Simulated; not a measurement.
**BHCl (doublet): PBE, BLYP, r2SCAN, B97M-V, PBE0, B3LYP, wB97M-V, B2PLYP over vertical spin and charge gaps, def2-QZVPP**

How well do these functionals follow the top wave-function level for BHCl (doublet) over vertical spin and charge gaps?

Computed with an electronic-structure code, Gaussian basis. Level: def2-QZVPP, all electrons in the functionals, frozen cores in the correlation of double hybrids and RPA.

To be run: PBE, BLYP, r2SCAN, B97M-V, PBE0, B3LYP, wB97M-V, B2PLYP, at charge 0, doublet; charge 0, quartet; charge 1, singlet; charge 1, triplet.

2 further runs of the same task are left out: 2 set aside as unsound or not needed. Runs told in other sessions of the task aren't counted.

### Step 1. What is computed

The geometry is a PBE0/def2-TZVP stationary point (not a proven minimum).

3 atoms, charge 0, spin multiplicity 2.

Atoms are counted from 1 here; the program's logs count them from 0.

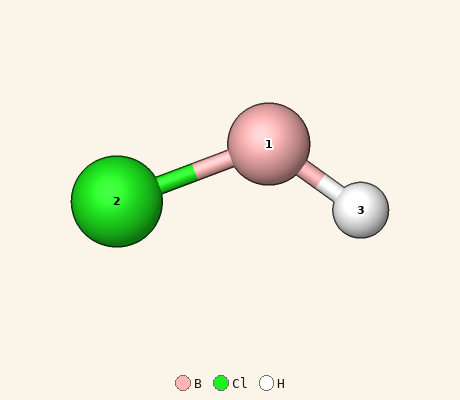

The geometry (boron pink, chlorine green, hydrogen white); atoms are numbered from 1 in the order of the file.

Geometry (Å):

```xyz
3

B     0.00000   -0.18611    1.25465
Cl    0.00000    0.03646   -0.44055
H     0.00000    0.71374    2.03857
```

No dispersion term is added; B97M-V, wB97M-V hold VV10 nonlocal correlation. B3LYP takes the VWN-RPA correlation.

The geometry shown and the zero of energy belong to the point charge 0, doublet. The yardstick, UCCSD(T), and other wave-function levels (R restricted, U unrestricted, valence and pair active spaces) come from earlier runs.

### Step 2. PBE, charge 0, doublet

File in.yaml:

```yaml
crystal:
  periodic: [false, false, false]
  atoms:
    - {symbol: B, position_ang: [0.000000, -0.186113, 1.254645]}
    - {symbol: Cl, position_ang: [0.000000, 0.036461, -0.440547]}
    - {symbol: H, position_ang: [0.000000, 0.713740, 2.038566]}
basis:
  gaussian: {orbitals: "def2-QZVPP.json"}
magnetization: {spin_polarized: true, initial_magnetization: 1}
hamiltonian: {xc: {name: PBE}}
output: {orbitals: {seedname: orbitals}}
```

Run with:

```
dft run in.yaml --threads 1 --pin off --events-out ev --progress --plain --max-ram 2393MiB
```

Log (excerpt; [...] marks lines left out):

```text
Functional definition: PBE
  name "PBE"
  cite "Perdew, Burke & Ernzerhof, Phys. Rev. Lett. 77, 3865 (1996) doi:10.1103/PhysRevLett.77.3865"
  parent pbe
[...]
589 factors; their error is unknown
[...]
mean field -13208.37667817 eV, -485.3988899634 hartree, gradient 1.7e-5 eV, S^2 0.752569; 0 other end points of the search recorded, 0 dependent functions left out
reference -13208.37671608 eV, -485.3988913566 hartree; 12, 11 occupied and 145, 146 virtual orbitals, 589 factors
Total energy: -13208.37671608 eV, -485.3988913566 hartree
```

It took 3.5 s on 1 thread of Arm Neoverse V1, shared host.

From the report: ⟨S²⟩ of the determinant 0.753 (pure doublet: 0.75).

### Step 3. PBE, charge 0, quartet

in.yaml, as its differences from that of step 2:

```diff
@@ -8,3 +8,3 @@
   gaussian: {orbitals: "def2-QZVPP.json"}
-magnetization: {spin_polarized: true, initial_magnetization: 1}
+magnetization: {spin_polarized: true, initial_magnetization: 3}
 hamiltonian: {xc: {name: PBE}}
```

The command is unchanged.

Log (excerpt; [...] marks lines left out):

```text
Functional definition: PBE
  name "PBE"
  cite "Perdew, Burke & Ernzerhof, Phys. Rev. Lett. 77, 3865 (1996) doi:10.1103/PhysRevLett.77.3865"
  parent pbe
[...]
589 factors; their error is unknown
[...]
mean field -13202.95538626 eV, -485.1996611604 hartree, gradient 8.8e-6 eV, S^2 3.753493; 4 other end points of the search recorded, 0 dependent functions left out
reference -13202.95542922 eV, -485.1996627393 hartree; 13, 10 occupied and 144, 147 virtual orbitals, 589 factors
Total energy: -13202.95542922 eV, -485.1996627393 hartree
```

It took 7 s on 1 thread of Arm Neoverse V1, shared host.

From the report: ⟨S²⟩ of the determinant 3.753 (pure quartet: 3.75).

From charge 0, doublet: +125.0 kcal/mol.

### Step 4. PBE, charge 1, singlet

in.yaml, as its differences from that of step 3:

```diff
@@ -8,3 +8,3 @@
   gaussian: {orbitals: "def2-QZVPP.json"}
-magnetization: {spin_polarized: true, initial_magnetization: 3}
+total_charge: 1
 hamiltonian: {xc: {name: PBE}}
```

Same command.

Log (excerpt; [...] marks lines left out):

```text
Functional definition: PBE
  name "PBE"
  cite "Perdew, Burke & Ernzerhof, Phys. Rev. Lett. 77, 3865 (1996) doi:10.1103/PhysRevLett.77.3865"
  parent pbe
[...]
589 factors; their error is unknown
[...]
mean field -13199.70630888 eV, -485.0802597692 hartree, gradient 8.5e-5 eV, S^2 0.000000; 0 other end points of the search recorded, 0 dependent functions left out
reference -13199.70634159 eV, -485.0802609711 hartree; 11, 11 occupied and 146, 146 virtual orbitals, 589 factors
Total energy: -13199.70634159 eV, -485.0802609711 hartree
```

It took 2 s on 1 thread of Arm Neoverse V1, shared host.

From charge 0, doublet: +199.9 kcal/mol.

### Step 5. PBE, charge 1, triplet

in.yaml, as its differences from that of step 4:

```diff
@@ -9,2 +9,3 @@
 total_charge: 1
+magnetization: {spin_polarized: true, initial_magnetization: 2}
 hamiltonian: {xc: {name: PBE}}
```

Launched as before.

Log (excerpt; [...] marks lines left out):

```text
Functional definition: PBE
  name "PBE"
  cite "Perdew, Burke & Ernzerhof, Phys. Rev. Lett. 77, 3865 (1996) doi:10.1103/PhysRevLett.77.3865"
  parent pbe
[...]
589 factors; their error is unknown
[...]
mean field -13195.89683108 eV, -484.9402640420 hartree, gradient 2.3e-5 eV, S^2 2.003451; 5 other end points of the search recorded, 0 dependent functions left out
reference -13195.89686897 eV, -484.9402654344 hartree; 12, 10 occupied and 145, 147 virtual orbitals, 589 factors
Total energy: -13195.89686897 eV, -484.9402654344 hartree
```

Run time: 9.5 s. Hardware: 1 thread of Arm Neoverse V1, shared host; peak memory 0.25 GiB.

From the report: ⟨S²⟩ of the determinant 2.003 (pure triplet: 2.00).

From charge 0, doublet: +287.8 kcal/mol.

### Step 6. BLYP, charge 0, doublet

in.yaml, as its differences from that of step 5:

```diff
@@ -8,5 +8,3 @@
   gaussian: {orbitals: "def2-QZVPP.json"}
-total_charge: 1
-magnetization: {spin_polarized: true, initial_magnetization: 2}
-hamiltonian: {xc: {name: PBE}}
-output: {orbitals: {seedname: orbitals}}
+magnetization: {spin_polarized: true, initial_magnetization: 1}
+hamiltonian: {xc: {name: BLYP}}
```

Same command.

Log (excerpt; [...] marks lines left out):

```text
Functional definition: BLYP
  name "BLYP"
  cite "Becke, Phys. Rev. A 38, 3098 (1988) doi:10.1103/PhysRevA.38.3098"
  cite "Lee, Yang & Parr, Phys. Rev. B 37, 785 (1988) doi:10.1103/PhysRevB.37.785"
[...]
589 factors; their error is unknown
[...]
mean field -13214.36256000 eV, -485.6188670632 hartree, gradient 1.6e-5 eV, S^2 0.751980; 0 other end points of the search recorded, 0 dependent functions left out
reference -13214.36282843 eV, -485.6188769281 hartree; 12, 11 occupied and 145, 146 virtual orbitals, 589 factors
Total energy: -13214.36282843 eV, -485.6188769281 hartree
```

It took 3.8 s on 1 thread of Arm Neoverse V1, shared host.

From the report: ⟨S²⟩ of the determinant 0.752 (pure doublet: 0.75).

### Step 7. BLYP, charge 0, quartet

in.yaml, as its differences from that of step 6:

```diff
@@ -8,3 +8,3 @@
   gaussian: {orbitals: "def2-QZVPP.json"}
-magnetization: {spin_polarized: true, initial_magnetization: 1}
+magnetization: {spin_polarized: true, initial_magnetization: 3}
 hamiltonian: {xc: {name: BLYP}}
```

The command is unchanged.

Log (excerpt; [...] marks lines left out):

```text
Functional definition: BLYP
  name "BLYP"
  cite "Becke, Phys. Rev. A 38, 3098 (1988) doi:10.1103/PhysRevA.38.3098"
  cite "Lee, Yang & Parr, Phys. Rev. B 37, 785 (1988) doi:10.1103/PhysRevB.37.785"
[...]
589 factors; their error is unknown
[...]
mean field -13208.78291294 eV, -485.4138188160 hartree, gradient 1.2e-5 eV, S^2 3.753356; 5 other end points of the search recorded, 0 dependent functions left out
reference -13208.78318937 eV, -485.4138289745 hartree; 13, 10 occupied and 144, 147 virtual orbitals, 589 factors
Total energy: -13208.78318937 eV, -485.4138289745 hartree
```

Run time: 9 s. Hardware: 1 thread of Arm Neoverse V1, shared host.

From the report: ⟨S²⟩ of the determinant 3.753 (pure quartet: 3.75).

From charge 0, doublet: +128.7 kcal/mol.

### Step 8. BLYP, charge 1, singlet

in.yaml, as its differences from that of step 7:

```diff
@@ -8,3 +8,3 @@
   gaussian: {orbitals: "def2-QZVPP.json"}
-magnetization: {spin_polarized: true, initial_magnetization: 3}
+total_charge: 1
 hamiltonian: {xc: {name: BLYP}}
```

Same command.

Log (excerpt; [...] marks lines left out):

```text
Functional definition: BLYP
  name "BLYP"
  cite "Becke, Phys. Rev. A 38, 3098 (1988) doi:10.1103/PhysRevA.38.3098"
  cite "Lee, Yang & Parr, Phys. Rev. B 37, 785 (1988) doi:10.1103/PhysRevB.37.785"
[...]
589 factors; their error is unknown
[...]
mean field -13205.84190272 eV, -485.3057386838 hartree, gradient 5.2e-6 eV, S^2 0.000000; 0 other end points of the search recorded, 0 dependent functions left out
reference -13205.84216006 eV, -485.3057481408 hartree; 11, 11 occupied and 146, 146 virtual orbitals, 589 factors
Total energy: -13205.84216006 eV, -485.3057481408 hartree
```

It took 2 s on 1 thread of Arm Neoverse V1, shared host.

From charge 0, doublet: +196.5 kcal/mol.

### Step 9. BLYP, charge 1, triplet

in.yaml, as its differences from that of step 8:

```diff
@@ -9,2 +9,3 @@
 total_charge: 1
+magnetization: {spin_polarized: true, initial_magnetization: 2}
 hamiltonian: {xc: {name: BLYP}}
```

Launched as before.

Log (excerpt; [...] marks lines left out):

```text
Functional definition: BLYP
  name "BLYP"
  cite "Becke, Phys. Rev. A 38, 3098 (1988) doi:10.1103/PhysRevA.38.3098"
  cite "Lee, Yang & Parr, Phys. Rev. B 37, 785 (1988) doi:10.1103/PhysRevB.37.785"
[...]
589 factors; their error is unknown
[...]
mean field -13202.00625063 eV, -485.1647810694 hartree, gradient 2.3e-5 eV, S^2 2.003054; 5 other end points of the search recorded, 0 dependent functions left out
reference -13202.00651599 eV, -485.1647908213 hartree; 12, 10 occupied and 145, 147 virtual orbitals, 589 factors
Total energy: -13202.00651599 eV, -485.1647908213 hartree
```

Wall time 12 s (1 thread of Arm Neoverse V1, shared host); peak memory 0.28 GiB.

From the report: ⟨S²⟩ of the determinant 2.003 (pure triplet: 2.00).

From charge 0, doublet: +284.9 kcal/mol.

### Step 10. r2SCAN, charge 0, doublet

in.yaml, as its differences from that of step 9:

```diff
@@ -8,4 +8,3 @@
   gaussian: {orbitals: "def2-QZVPP.json"}
-total_charge: 1
-magnetization: {spin_polarized: true, initial_magnetization: 2}
-hamiltonian: {xc: {name: BLYP}}
+magnetization: {spin_polarized: true, initial_magnetization: 1}
+hamiltonian: {xc: {name: r2SCAN}}
```

The command is unchanged.

Log (excerpt; [...] marks lines left out):

```text
Functional definition: r2SCAN
  name "r2SCAN"
  cite "Furness, Kaplan, Ning, Perdew & Sun, J. Phys. Chem. Lett. 11, 8208 (2020) doi:10.1021/acs.jpclett.0c02405"
  cite "Furness, Kaplan, Ning, Perdew & Sun, J. Phys. Chem. Lett. 11, 9248 (2020) doi:10.1021/acs.jpclett.0c03077"
  parent r2scan
[...]
589 factors; their error is unknown
[...]
mean field -13213.43042392 eV, -485.5846116944 hartree, gradient 5.7e-5 eV, S^2 0.753944; 0 other end points of the search recorded, 0 dependent functions left out
reference -13213.43043848 eV, -485.5846122294 hartree; 12, 11 occupied and 145, 146 virtual orbitals, 589 factors
Total energy: -13213.43043848 eV, -485.5846122294 hartree
```

It took 7.5 s on 1 thread of Arm Neoverse V1, shared host.

From the report: ⟨S²⟩ of the determinant 0.754 (pure doublet: 0.75).

### Step 11. r2SCAN, charge 0, quartet

in.yaml, as its differences from that of step 10:

```diff
@@ -8,3 +8,3 @@
   gaussian: {orbitals: "def2-QZVPP.json"}
-magnetization: {spin_polarized: true, initial_magnetization: 1}
+magnetization: {spin_polarized: true, initial_magnetization: 3}
 hamiltonian: {xc: {name: r2SCAN}}
```

Same command.

Log (excerpt; [...] marks lines left out):

```text
Functional definition: r2SCAN
  name "r2SCAN"
  cite "Furness, Kaplan, Ning, Perdew & Sun, J. Phys. Chem. Lett. 11, 8208 (2020) doi:10.1021/acs.jpclett.0c02405"
  cite "Furness, Kaplan, Ning, Perdew & Sun, J. Phys. Chem. Lett. 11, 9248 (2020) doi:10.1021/acs.jpclett.0c03077"
  parent r2scan
[...]
589 factors; their error is unknown
[...]
mean field -13207.98378404 eV, -485.3844513706 hartree, gradient 2.9e-5 eV, S^2 3.756975; 4 other end points of the search recorded, 0 dependent functions left out
reference -13207.98380115 eV, -485.3844519994 hartree; 13, 10 occupied and 144, 147 virtual orbitals, 589 factors
Total energy: -13207.98380115 eV, -485.3844519994 hartree
```

It took 17 s on 1 thread of Arm Neoverse V1, shared host; peak memory 0.25 GiB.

From the report: ⟨S²⟩ of the determinant 3.757 (pure quartet: 3.75).

From charge 0, doublet: +125.6 kcal/mol.

### Step 12. r2SCAN, charge 1, singlet

in.yaml, as its differences from that of step 11:

```diff
@@ -8,3 +8,3 @@
   gaussian: {orbitals: "def2-QZVPP.json"}
-magnetization: {spin_polarized: true, initial_magnetization: 3}
+total_charge: 1
 hamiltonian: {xc: {name: r2SCAN}}
```

Launched as before.

Log (excerpt; [...] marks lines left out):

```text
Functional definition: r2SCAN
  name "r2SCAN"
  cite "Furness, Kaplan, Ning, Perdew & Sun, J. Phys. Chem. Lett. 11, 8208 (2020) doi:10.1021/acs.jpclett.0c02405"
  cite "Furness, Kaplan, Ning, Perdew & Sun, J. Phys. Chem. Lett. 11, 9248 (2020) doi:10.1021/acs.jpclett.0c03077"
  parent r2scan
[...]
589 factors; their error is unknown
[...]
mean field -13204.54989987 eV, -485.2582584549 hartree, gradient 4.7e-5 eV, S^2 0.000000; 0 other end points of the search recorded, 0 dependent functions left out
reference -13204.54990934 eV, -485.2582588027 hartree; 11, 11 occupied and 146, 146 virtual orbitals, 589 factors
Total energy: -13204.54990934 eV, -485.2582588027 hartree
```

Run time: 3.3 s. Hardware: 1 thread of Arm Neoverse V1, shared host.

From charge 0, doublet: +204.8 kcal/mol.

### Step 13. r2SCAN, charge 1, triplet

in.yaml, as its differences from that of step 12:

```diff
@@ -9,2 +9,3 @@
 total_charge: 1
+magnetization: {spin_polarized: true, initial_magnetization: 2}
 hamiltonian: {xc: {name: r2SCAN}}
```

Launched as before.

Log (excerpt; [...] marks lines left out):

```text
Functional definition: r2SCAN
  name "r2SCAN"
  cite "Furness, Kaplan, Ning, Perdew & Sun, J. Phys. Chem. Lett. 11, 8208 (2020) doi:10.1021/acs.jpclett.0c02405"
  cite "Furness, Kaplan, Ning, Perdew & Sun, J. Phys. Chem. Lett. 11, 9248 (2020) doi:10.1021/acs.jpclett.0c03077"
  parent r2scan
[...]
589 factors; their error is unknown
[...]
mean field -13200.88904015 eV, -485.1237243415 hartree, gradient 1.2e-5 eV, S^2 2.006858; 5 other end points of the search recorded, 0 dependent functions left out
reference -13200.88905301 eV, -485.1237248143 hartree; 12, 10 occupied and 145, 147 virtual orbitals, 589 factors
Total energy: -13200.88905301 eV, -485.1237248143 hartree
```

Wall time 19 s (1 thread of Arm Neoverse V1, shared host); peak memory 0.25 GiB.

From the report: ⟨S²⟩ of the determinant 2.007 (pure triplet: 2.00).

From charge 0, doublet: +289.2 kcal/mol.

(Continued in part 2 of 3.)
